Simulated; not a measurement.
# BAs (F-43m): zone-centre modes against carrier density

Aim: how far do free carriers move the optical modes of BAs (F-43m)?

Calculated with an electronic-structure code; DFT LDA, scalar-relativistic, plane waves, PAW; PAW set soft_1.

## 1. Starting point

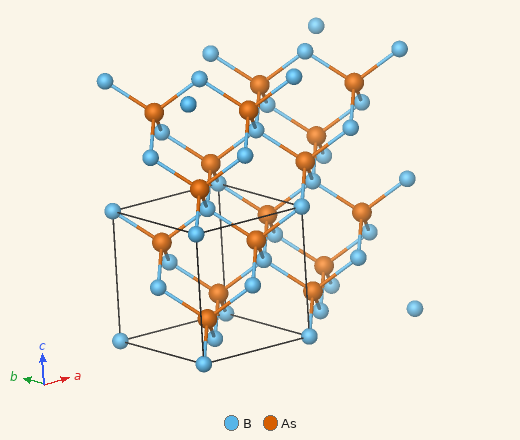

The cell as given, from a free direction (boron blue, arsenic orange). 2×1×2 cells are drawn. This picture shows the conventional cell, with its axes. Bonds to atoms that aren't drawn are left out. Some periodic images of atoms are drawn too.

## 2. Relaxation

The cell and atoms are relaxed, since residual forces and stress would shift the frequencies.

Input file input.yaml:

```yaml
crystal:
  lattice:
    - [0.0, 2.3885, 2.3885]
    - [2.3885, 0.0, 2.3885]
    - [2.3885, 2.3885, 0.0]
  atoms:
    - { symbol: B, position: [0.0, 0.0, 0.0] }
    - { symbol: As, position: [0.75, 0.75, 0.75] }
kpoints:
  mp_grid: { grid: [10, 10, 10] }
hamiltonian:
  xc: lda
  pseudopotentials: { kind: paw, paw: { folder: soft_1 }, xc_functional: pbe }
scf:
  occupations: { method: gaussian, width: 0.02 }
output:
  forces: true
  stress: true
  eigenvalues: true
  write_density: true
  write_potential: true
  elf: true
  volumetric_format: npy
relax:
  adjacent_minimum: "off"
  f_tol: 0.005
  max_steps: 80
  cell: { stress_tol: 0.05 }
```

Command:

```bash
> dft run input.yaml --threads 8 --pin off --max-ram 16384MiB --backend cpu --events-out ev --progress --plain --runs-dir out
```

Numbers of over 12 decimals in the logs are rounded to 6 here.

What it wrote:

```text
Engine: dft, aarch64-unknown-linux-gnu
Pseudopotentials: kind: paw
Pseudopotential: B, paw, valence charge 3, recommended cutoff 420 eV (normal), soft_1/B.paw
Pseudopotential: As, paw, valence charge 15, recommended cutoff 420 eV (normal), soft_1/As.paw
Functional definition: SPW92
  exchange = slater_x
  correlation = pw_c
Crystal: 2 atoms, lattice volume = 27.252 Å³
Basis set: ecut = 420 eV, 531 PW (Γ)
Bands: 13, of which v1, the nominal top of the filled ones, is band 9 counted from 1 (8 counted from 0)
Symmetry: 24 space group operations
Space group: F-43m (ITA 216), of the structure as read, at distance tolerance 3.0e-5 Å
k-points: 47 of 1000 (time reversal used)
Non-local potential: B, projectors of the file, l = 0: 2, l = 1: 2, l = 2: 1
Non-local potential: As, projectors of the file, l = 0: 2, l = 1: 2, l = 2: 3, l = 3: 1
PAW form: soft (Blöchl's): semilocal exchange-correlation on the pseudo side does not see the compensation charge
PAW frozen core: B, regenerated for the run's functional, and the local potential with it (the file was generated under x = pbe(κ = 0.804, μ = 0.219515), c = pbe(β = 0.066725))
PAW frozen core: As, regenerated for the run's functional, and the local potential with it (the file was generated under x = pbe(κ = 0.804, μ = 0.219515), c = pbe(β = 0.066725))
PAW one-centre angular grid: B, 110 points (default); XC on 64 Gauss nodes
PAW one-centre angular grid: As, 590 points (default); XC on 64 Gauss nodes
Initial density: superposition of atomic densities (chi_scale 0.1, normalization cell, long waves kept (reshape's long-wave potential 0.00 eV rms))
Initial wavefunctions: pseudopotential atomic-orbital guess
Functional: x = slater, c = lda
SCF iter   1: F=—  HF=-4924.176126 eV  |F-HF|=—  |Δ(HF+E_count)|=         —  Δρ=7.48e-2  dr2=1.97e0  ethr=3.10e-3  ⟨swp⟩=5.7  Hψ=3445  notcnv=0
preconditioner: auto → none  [insulator: Δε(μ)=1.776 eV  Ē_g=12.423 eV  σ=0.020 eV  W_gap=1.00  n_scr=8 (ndim 8)  ℏωp=20.1 eV  f_vac=0.000  D(μ)=0.00/eV (n_scr^D=0)  ε∞_Penn≈3.6]
SCF iter   2: F=—  HF=-4923.572551 eV  |F-HF|=—  |Δ(HF+E_count)|=   6.04e-1  Δρ=2.49e-2  dr2=1.50e-1  ethr=3.10e-3  ⟨swp⟩=2.9  Hψ=1397  notcnv=0
SCF iter   3: F=—  HF=-4923.530083 eV  |F-HF|=—  |Δ(HF+E_count)|=   4.25e-2  Δρ=1.01e-2  dr2=1.90e-2  ethr=8.34e-4  ⟨swp⟩=2.1  Hψ=966  notcnv=0
SCF iter   4: F=—  HF=-4923.526539 eV  |F-HF|=—  |Δ(HF+E_count)|=   3.54e-3  Δρ=4.29e-3  dr2=3.90e-3  ethr=1.06e-4  ⟨swp⟩=2.7  Hψ=1172  notcnv=0
SCF iter   5: F=—  HF=-4923.525286 eV  |F-HF|=—  |Δ(HF+E_count)|=   1.25e-3  Δρ=1.03e-3  dr2=1.92e-4  ethr=2.17e-5  ⟨swp⟩=2.9  Hψ=1196  notcnv=0
SCF iter   6: F=—  HF=-4923.525253 eV  |F-HF|=—  |Δ(HF+E_count)|=   3.30e-5  Δρ=1.26e-4  dr2=2.39e-6  ethr=1.07e-6  ⟨swp⟩=2.2  Hψ=1041  notcnv=0
SCF iter   7: F=—  HF=-4923.525253 eV  |F-HF|=—  |Δ(HF+E_count)|=   1.98e-8  Δρ=6.71e-6  dr2=7.12e-9  ethr=5.56e-10  ⟨swp⟩=6.5  Hψ=3801  notcnv=0
SCF iter   8: F=-4923.525253 eV  HF=-4923.525253 eV  |F-HF|=7.28e-12  |Δ(HF+E_count)|=   1.28e-9  Δρ=3.28e-7  dr2=1.41e-11  ethr=3.96e-11  ⟨swp⟩=5.0  Hψ=2954  notcnv=0
SCF 1 converged in 8 iterations: F = -4923.525253 eV  dr2 = 1.41e-11
  greatest PAW one-centre occupation: 0.999 electrons in one spin orbital (limit 2), on the As atom at site 1 (counted from 0), in its partial waves of l = 2
relax step   1: F+E_penalty+E_count = -4923.52525330 eV  Δ(F+E_penalty+E_count) = +0.000e0 eV  max|allowed force component| = 2.342e-16 eV/Å  Δτ_max = 0.0000 Å  P = -3.962 GPa  Ω = 27.252 Å³  (8 SCF iters, accepted)
Crystal: 2 atoms, lattice volume = 26.690 Å³
Initial density: handed on by an earlier stage of this run
Initial wavefunctions: those handed on with the density
iter 1 solved again at ethr=2.43e-5 eV; its pass at ethr=3.10e-3 eV (dr2=4.38e-3 eV) is discarded
SCF iter   1: F=—  HF=-4923.536066 eV  |F-HF|=—  |Δ(HF+E_count)|=         —  Δρ=3.34e-3  dr2=4.41e-3  ethr=2.43e-5  ⟨swp⟩=1.1  Hψ=4139  notcnv=0
preconditioner: auto → none  [insulator: Δε(μ)=1.138 eV  Ē_g=12.506 eV  σ=0.020 eV  W_gap=1.00  n_scr=8 (ndim 8)  ℏωp=20.3 eV  f_vac=0.000  D(μ)=0.00/eV (n_scr^D=0)  ε∞_Penn≈3.6]
SCF iter   2: F=—  HF=-4923.534630 eV  |F-HF|=—  |Δ(HF+E_count)|=   1.44e-3  Δρ=7.97e-4  dr2=2.13e-4  ethr=2.43e-5  ⟨swp⟩=2.4  Hψ=975  notcnv=0
SCF iter   3: F=—  HF=-4923.534560 eV  |F-HF|=—  |Δ(HF+E_count)|=   7.00e-5  Δρ=2.69e-4  dr2=2.15e-5  ethr=1.18e-6  ⟨swp⟩=2.5  Hψ=924  notcnv=0
SCF iter   4: F=—  HF=-4923.534555 eV  |F-HF|=—  |Δ(HF+E_count)|=   5.18e-6  Δρ=7.99e-5  dr2=1.98e-6  ethr=1.20e-7  ⟨swp⟩=2.1  Hψ=1032  notcnv=0
SCF iter   5: F=-4923.534555 eV  HF=-4923.534555 eV  |F-HF|=2.07e-8  |Δ(HF+E_count)|=   5.17e-7  Δρ=1.75e-5  dr2=5.19e-8  ethr=1.11e-9  ⟨swp⟩=9.0  Hψ=4290  notcnv=0
SCF 2 converged in 5 iterations: F = -4923.534555 eV  dr2 = 5.19e-8
  Residual-converged pass: ⟨swp⟩=1.0  Hψ=800  notcnv=0  max |occ|·‖R‖ = 7.1e-9 eV (tolerance 1.0e-8 eV)  dr2=5.19e-8  dr2_onsite=2.27e-8  max |Δocc| = 0.0e0
relax step   2: F+E_penalty+E_count = -4923.53455472 eV  Δ(F+E_penalty+E_count) = -9.301e-3 eV  max|allowed force component| = 6.650e-17 eV/Å  Δτ_max = 0.0000 Å  P = -1.101 GPa  Ω = 26.690 Å³  energy of the carried Pulay correction = +3.259e-4 eV  (5 SCF iters, dr2 threshold 2.00e-7 eV, accepted)
Crystal: 2 atoms, lattice volume = 26.480 Å³
iter 1 solved again at ethr=3.66e-6 eV; its pass at ethr=3.10e-3 eV (dr2=6.58e-4 eV) is discarded
SCF iter   1: F=—  HF=-4923.535598 eV  |F-HF|=—  |Δ(HF+E_count)|=         —  Δρ=1.29e-3  dr2=6.54e-4  ethr=3.66e-6  ⟨swp⟩=1.4  Hψ=3810  notcnv=0
preconditioner: auto → none  [insulator: Δε(μ)=1.115 eV  Ē_g=12.570 eV  σ=0.020 eV  W_gap=1.00  n_scr=8 (ndim 8)  ℏωp=20.4 eV  f_vac=0.000  D(μ)=0.00/eV (n_scr^D=0)  ε∞_Penn≈3.6]
SCF iter   2: F=—  HF=-4923.535382 eV  |F-HF|=—  |Δ(HF+E_count)|=   2.15e-4  Δρ=3.02e-4  dr2=2.97e-5  ethr=3.63e-6  ⟨swp⟩=2.0  Hψ=948  notcnv=0
SCF iter   3: F=—  HF=-4923.535373 eV  |F-HF|=—  |Δ(HF+E_count)|=   9.03e-6  Δρ=1.05e-4  dr2=3.17e-6  ethr=1.65e-7  ⟨swp⟩=2.4  Hψ=914  notcnv=0
SCF iter   4: F=—  HF=-4923.535373 eV  |F-HF|=—  |Δ(HF+E_count)|=   6.37e-7  Δρ=3.35e-5  dr2=3.53e-7  ethr=1.76e-8  ⟨swp⟩=2.1  Hψ=1035  notcnv=0
SCF iter   5: F=-4923.535372 eV  HF=-4923.535372 eV  |F-HF|=3.07e-9  |Δ(HF+E_count)|=   9.86e-8  Δρ=7.51e-6  dr2=1.04e-8  ethr=1.11e-9  ⟨swp⟩=8.4  Hψ=4008  notcnv=0
SCF 3 converged in 5 iterations: F = -4923.535372 eV  dr2 = 1.04e-8
relax step   3: F+E_penalty+E_count = -4923.53537246 eV  Δ(F+E_penalty+E_count) = -8.177e-4 eV  max|allowed force component| = 9.541e-17 eV/Å  Δτ_max = 0.0000 Å  P = +0.050 GPa  Ω = 26.480 Å³  energy of the carried Pulay correction = +4.495e-4 eV  (5 SCF iters, dr2 threshold 2.00e-7 eV, accepted)
Initial wavefunctions: pseudopotential atomic-orbital guess (no wavefunctions were taken with the density)
iter 1 solved again at ethr=4.95e-8 eV; its pass at ethr=3.10e-3 eV (dr2=8.91e-6 eV) is discarded
SCF iter   1: F=—  HF=-4923.534962 eV  |F-HF|=—  |Δ(HF+E_count)|=         —  Δρ=5.10e-5  dr2=1.07e-7  ethr=4.95e-8  ⟨swp⟩=3.0  Hψ=5176  notcnv=0
preconditioner: auto → none  [insulator: Δε(μ)=1.105 eV  Ē_g=12.569 eV  σ=0.020 eV  W_gap=1.00  n_scr=8 (ndim 8)  ℏωp=20.4 eV  f_vac=0.000  D(μ)=0.00/eV (n_scr^D=0)  ε∞_Penn≈3.6]
SCF iter   2: F=—  HF=-4923.534962 eV  |F-HF|=—  |Δ(HF+E_count)|=   3.86e-7  Δρ=2.60e-5  dr2=3.28e-8  ethr=5.93e-10  ⟨swp⟩=2.0  Hψ=930  notcnv=0
SCF iter   3: F=—  HF=-4923.534962 eV  |F-HF|=—  |Δ(HF+E_count)|=   2.05e-8  Δρ=6.27e-6  dr2=3.74e-9  ethr=1.82e-10  ⟨swp⟩=2.6  Hψ=801  notcnv=0
SCF iter   4: F=—  HF=-4923.534962 eV  |F-HF|=—  |Δ(HF+E_count)|=  1.93e-10  Δρ=1.21e-6  dr2=1.17e-10  ethr=2.08e-11  ⟨swp⟩=2.0  Hψ=1026  notcnv=0
SCF iter   5: F=-4923.534962 eV  HF=-4923.534962 eV  |F-HF|=5.46e-12  |Δ(HF+E_count)|=  4.55e-11  Δρ=2.80e-7  dr2=3.32e-12  ethr=1.00e-12  ⟨swp⟩=5.3  Hψ=2288  notcnv=0
SCF 4 converged in 5 iterations: F = -4923.534962 eV  dr2 = 3.32e-12
relax step   4: F+E_penalty+E_count = -4923.53496194 eV  Δ(F+E_penalty+E_count) = +4.105e-4 eV  max|allowed force component| = 5.060e-17 eV/Å  Δτ_max = 0.0000 Å  P = +0.030 GPa  Ω = 26.480 Å³  stress off target by 3.05e-2 GPa  SCF on the basis re-selected at this cell (its energy is not comparable with the rows above)  (5 SCF iters)
basis re-selected at this cell: Δ(F+E_penalty+E_count) = +4.105e-4 eV, ΔP = -0.019 GPa vs the last step (what re-selecting the basis moved, of the pressure what is left beyond the Pulay correction that the steps carried, after the strain that the cell walked since its last selection, with what the two solves' SCF thresholds leave and, on support functions, any second-order correction that the steps lacked; it is no m [...]
SCF converged after 5 iterations
Free energy (F): -4923.534962 eV
Harris-Foulkes:  -4923.534962 eV  (|F-HF|=5.46e-12)
Internal energy: -4923.534962 eV  (E = F + TS)
E sigma→0 (E₀):  -4923.534962 eV
Fermi energy:    11.416130 eV
--- Per-component energies (eV) ---
  E_band       = -217.307684
  E_kinetic    = 148.596173
  E_local      = -1936.323067  (includes V_loc(G=0)·N_el)
  E_nonlocal   = -380.006015
  E_hartree    = 1093.291991
  E_xc         = -103.486033
  E_vxc        = -113.376946  (∫ρ·V_xc dr)
  E_paw        = -2005.330855  (= ΣΔE_a)
  E_vpaw       = -122.781747  (= ΣTr[D̂ρ^β])
  E_aug_tail   = -0.000004  (compensation charges beyond the density's cutoff)
  E_ewald      = -1742.398216
  E_core_change = 2.121063  (= ΣΔE_core)
  E_smearing   = -0.000000  (= −TS)
  E_closure    = 0.000000  (closes the sum)
  Σ components = -4923.534962   (vs F -4923.534962, Δ=0.00e0)
--- Forces (eV/Å), atoms counted from 1 ---
  atom   1  B     -0.00000000     0.00000000     0.00000000
  atom   2  As     0.00000000     0.00000000     0.00000000
  max |Σ_I F_I| component: 1.27e-16 eV/Å
--- Stress (GPa, compression-positive) ---
        0.030480       0.000000       0.000000
        0.000000       0.030480       0.000000
        0.000000       0.000000       0.030480
  P = ⅓ Tr σ = 0.0305 GPa (0.305 kbar)
--- Band table (eV; the first three rows and the last of 47) ---
  k-point 0: bands = [... 5 lower, -4.7887, 10.8638, 10.8638, 10.8638, 14.1535, 14.1535, 14.1535, 15.8767]
  k-point 1: bands = [... 5 lower, -4.6210, 9.4565, 10.5528, 10.5528, 14.3424, 14.5618, 14.5618, 16.6913]
  k-point 2: bands = [... 5 lower, -4.1257, 7.0528, 9.9637, 9.9637, 14.1777, 15.2925, 15.2925, 18.2135]
  k-point 46: bands = [... 5 lower, -0.3715, 2.7436, 5.3306, 5.5883, 15.3778, 15.7239, 18.8422, 18.8445]
--- Relaxed structure (3 steps of the walk, 3 accepted, 1 SCFs on fresh bases) ---
  F+E_penalty+E_count = -4923.53496194 eV   max|allowed force component| = 5.060e-17 eV/Å   (the final SCF, on the basis selected at the relaxed cell)
  cell:  # Å, volume = 26.4799 Å³
    - [0, 2.365713, 2.365713]
    - [2.365713, 0, 2.365713]
    - [2.365713, 2.365713, 0]
  atoms:
    - { symbol: B, position: [0, 0, 0] }
    - { symbol: As, position: [0.750000, 0.750000, 0.750000] }
```

The job ended after 2.9 s (8 threads of Arm Neoverse N1, shared host; peak memory 0.35 GiB).

Relaxation path:

| step | energy less that of the first step (eV) | largest force component (eV/Å) | pressure (GPa) | volume (Å³) |
| --- | --- | --- | --- | --- |
| 1 | 0.0000 | 0.0000 | -3.96 | 27.25 |
| 2 | -0.0093 | 0.0000 | -1.10 | 26.69 |
| 3 | -0.0101 | 0.0000 | 0.05 | 26.48 |
| 4* | -0.0097 | 0.0000 | 0.03 | 26.48 |

Relaxation steps marked * repeat the geometry before them on a plane-wave basis chosen anew for their cell, so energy and pressure can jump there.

The run keeps the 24 symmetry operations that it works with, so distortions that break them were not tested.

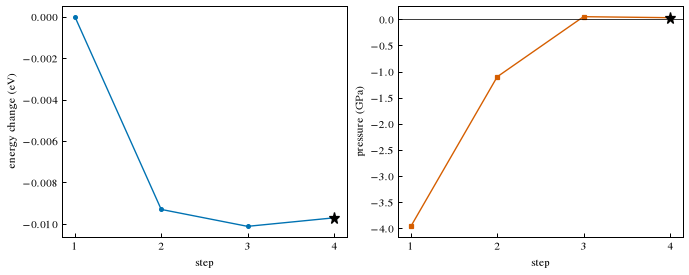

Energy and pressure along the relaxation. Stars mark steps on a basis chosen anew.

| conventional cell, symmetrised | before | after | change |
| --- | --- | --- | --- |
| a (Å) | 4.777 | 4.731 | -1.0 % |
| b (Å) | 4.777 | 4.731 | -1.0 % |
| c (Å) | 4.777 | 4.731 | -1.0 % |
| volume (Å³/atom) | 13.63 | 13.24 | -2.8 % |

Final coordinates:

```
B As
1.0
     0.00000    2.36571    2.36571
     2.36571    0.00000    2.36571
     2.36571    2.36571    0.00000
B As
1 1
Direct
  0.00000 0.00000 0.00000
  0.75000 0.75000 0.75000
```

This step gave:

```yaml
pressure: 0.03048 GPa
gap_on_the_k_mesh: 1.105 eV
volume_per_atom: 13.24 Å³
```

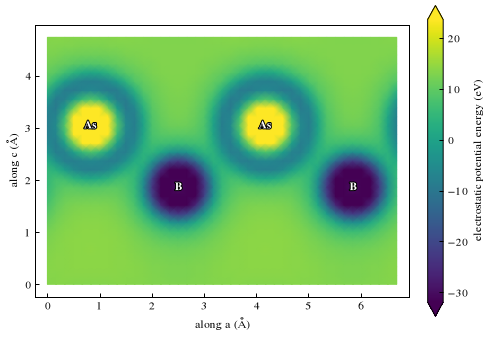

Electrostatic potential energy in the ac plane of a cell with a along [110], b along [-110] and c along [001] of the cube at fractional y = 0.000, with atoms of B and As within 0.2 Å of it. With pseudopotentials it is smooth inside the atoms' cores, unlike the true potential. The map starts off the cell's origin, so that atoms lie inside it.

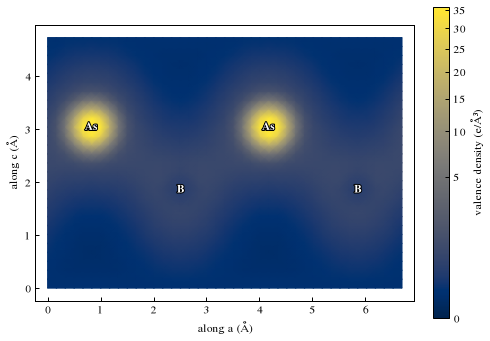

Valence density in the ac plane of a cell with a along [110], b along [-110] and c along [001] of the cube at fractional y = 0.000, with atoms of B and As within 0.2 Å of it. It is the smooth field of the valence electrons, not physical close to the nuclei. The map starts off the cell's origin, so that atoms lie inside it. The colour scale is stretched toward low values.

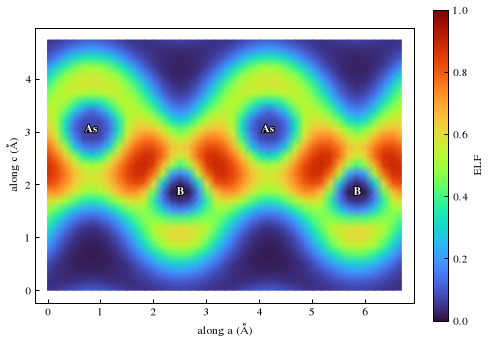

ELF in the ac plane of a cell with a along [110], b along [-110] and c along [001] of the cube at fractional y = 0.000, with atoms of B and As within 0.2 Å of it. It is the smooth field of the valence electrons, not physical close to the nuclei. The map starts off the cell's origin, so that atoms lie inside it.

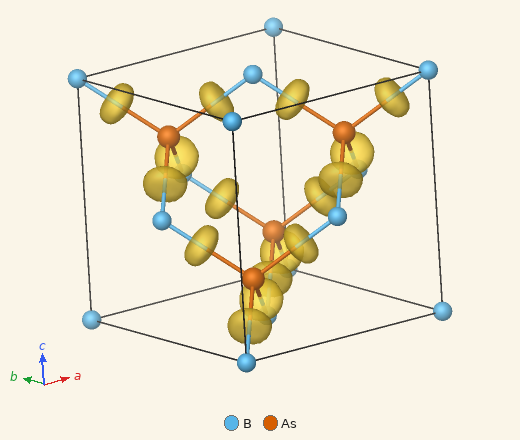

Surface of ELF = 0.81. Bonds to atoms that aren't drawn are left out.

In this step the volume went from 13.63 to 13.24 Å³/atom.

## 3. Tight relaxation

Phonons need small forces and stress, so the relaxation is finished with tight tolerances on 12×12×12 k points.

Input file input.yaml:

```yaml
crystal:
  lattice:
    - [0.0, 2.3657126961, 2.3657126961]
    - [2.3657126961, 0.0, 2.3657126961]
    - [2.3657126961, 2.3657126961, 0.0]
  atoms:
    - { symbol: B, position: [0.0, 0.0, 0.0] }
    - { symbol: As, position: [0.75, 0.75, 0.75] }
kpoints:
  mp_grid: { grid: [12, 12, 12] }
hamiltonian:
  xc: lda
  pseudopotentials: { kind: paw, paw: { folder: soft_1 }, xc_functional: pbe }
scf:
  occupations: { method: fixed }
output:
  forces: true
  stress: true
  eigenvalues: true
relax:
  adjacent_minimum: "off"
  f_tol: 0.001
  max_steps: 60
  cell: { stress_tol: 0.01 }
```

What it wrote:

```text
[...]
Crystal: 2 atoms, lattice volume = 26.480 Å³
Basis set: ecut = 420 eV, 531 PW (Γ)
Bands: 13, of which v1, the nominal top of the filled ones, is band 9 counted from 1 (8 counted from 0)
Symmetry: 24 space group operations
[...]
k-points: 72 of 1728 (time reversal used)
[...]
k-point 71: bands = [... 5 lower, -0.3559, 2.8085, 5.1897, 5.4934, 16.0706, 16.8735, 17.6338, 18.0903]
--- Relaxed structure (2 steps of the walk, 2 accepted, 1 SCFs on fresh bases) ---
[...]
cell:  # Å, volume = 26.4839 Å³
    - [0, 2.365831, 2.365831]
    - [2.365831, 0, 2.365831]
    - [2.365831, 2.365831, 0]
  atoms:
    - { symbol: B, position: [0, 0, 0] }
    - { symbol: As, position: [0.75, 0.75, 0.75] }
[key lines of the parts left out:]
SCF converged after 5 iterations
Free energy (F): -4923.535284 eV
Fermi energy:    10.861210 eV
P = ⅓ Tr σ = 0.0091 GPa (0.091 kbar)
```

Wall time 2.5 s (8 threads); peak memory 0.35 GiB.

Little changed from the start: no atom moved by 0.005 Å and no cell edge by 0.1 %.

Numbers from this step:

* pressure: 0.009107 GPa
* gap on the k-mesh: 1.111 eV

The forces vanish by symmetry and the pressure is 0.009 GPa, within the tolerances set. The cell now holds 13.24 Å³/atom.

## 4. Ground state of a member: no carriers

The cell of the neutral crystal is kept with no carriers. The bands are sampled on 36×36×36 points with Fermi-Dirac filling of 0.03 eV.

input.yaml, the sections that differ from step 3:

```yaml
crystal:
  lattice:
    - [0.0, 2.3658309556, 2.3658309556]
    - [2.3658309556, 0.0, 2.3658309556]
    - [2.3658309556, 2.3658309556, 0.0]
  atoms:
    - { symbol: B, position: [0.0, 0.0, 0.0] }
    - { symbol: As, position: [0.75, 0.75, 0.75] }
kpoints:
  mp_grid: { grid: [36, 36, 36] }
scf:
  occupations: { method: fermi_dirac, width: 0.03 }
# hamiltonian, output: as in step 3
# relax: removed
```

What it wrote:

```text
[...]
Crystal: 2 atoms, lattice volume = 26.484 Å³
Basis set: ecut = 420 eV, 531 PW (Γ)
Bands: 13, of which v1, the nominal top of the filled ones, is band 9 counted from 1 (8 counted from 0)
Symmetry: 24 space group operations
[...]
k-points: 1240 of 46656 (time reversal used)
[...]
SCF iter   1: F=—  HF=-4924.241090 eV  |F-HF|=—  |Δ(HF+E_count)|=         —  Δρ=7.88e-2  dr2=2.11e0  ethr=3.10e-3  ⟨swp⟩=5.8  Hψ=92412  notcnv=0
[...]
SCF iter   8: F=-4923.535350 eV  HF=-4923.535350 eV  |F-HF|=1.09e-11  |Δ(HF+E_count)|=   1.03e-9  Δρ=3.12e-7  dr2=1.02e-11  ethr=2.41e-11  ⟨swp⟩=1.0  Hψ=48643  notcnv=0
SCF 1 converged in 8 iterations: F = -4923.535350 eV  dr2 = 1.02e-11
[...]
SCF converged after 8 iterations
Free energy (F): -4923.535350 eV
[...]
Internal energy: -4923.535350 eV  (E = F + TS)
E sigma→0 (E₀):  -4923.535350 eV
Fermi energy:    11.410076 eV
[...]
--- Stress (GPa, compression-positive) ---
        0.009419      -0.000000      -0.000000
        0.000000       0.009419       0.000000
       -0.000000       0.000000       0.009419
  P = ⅓ Tr σ = 0.0094 GPa (0.094 kbar)
--- Band table (eV; the first three rows and the last of 1240) ---
  k-point 0: bands = [... 5 lower, -4.7899, 10.8612, 10.8612, 10.8612, 14.1508, 14.1508, 14.1508, 15.8721]
  k-point 1: bands = [... 5 lower, -4.7769, 10.7205, 10.8334, 10.8334, 14.1869, 14.1869, 14.1925, 15.9390]
  k-point 2: bands = [... 5 lower, -4.7380, 10.3435, 10.7546, 10.7546, 14.2738, 14.2901, 14.2901, 16.1393]
  k-point 1239: bands = [... 5 lower, -0.3560, 2.8085, 5.1896, 5.4934, 16.0706, 16.8735, 17.6338, 18.0903]
```

It took 11 s on 8 threads; peak memory 0.81 GiB.

Reading the cycles: dr2 is the Hartree energy of the density residual (eV), the measure of convergence; HF is the Harris–Foulkes estimate of the energy, which meets the free energy F at convergence.

The forces vanish by symmetry.

(Part 1 of 2 ends here.)

[Logs are printed without paths, hosts, clocks, repeated set-up lines and the standing remarks that a program may print on its own settings, such as how far it seeks lower states.]

[Hosts, paths, dates, database ids (printed as entryN), source tags and the programs' standing remarks are cut or masked in the printed files.]
